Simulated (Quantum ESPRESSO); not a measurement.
# Neighbours in Cs₂AgF₄, shell by shell

Cs₂AgF₄ (space group I4/mmm, No. 139), with a = 4.538 Å and c = 14.746 Å. The picture shows the structure after relaxing cell and atoms with PBE in Quantum ESPRESSO.

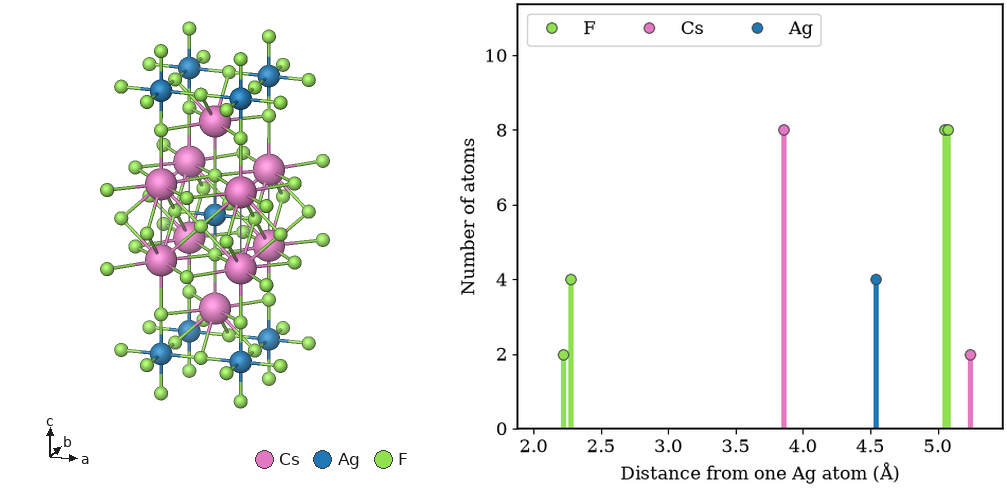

Counting outward from one Ag, the atoms come in shells: 2 F at 2.22 Å, 4 F at 2.27 Å, 8 Cs at 3.85 Å and 4 Ag at 4.54 Å. A pair distribution function has its peaks at these distances, each broadened by the atoms' motion. The nearest other Ag atoms lie 4.54 Å away, 2.05 times as far as the first shell.

```
distance (Å)  element  atoms
       2.215        F      2
       2.269        F      4
       3.851       Cs      8
       4.538       Ag      4
       5.050        F      8
       5.074        F      8
       5.243       Cs      2
```

Measured cost: 10 min on 8 MPI ranks of Arm Neoverse V2, shared host (Quantum ESPRESSO's pw.x, cell relaxation, PBE, Cs2AgF4, 7 atoms, k-mesh 8×8×8, cutoff 612.3 eV).

[This study's Quantum ESPRESSO runs used version 7.5.]
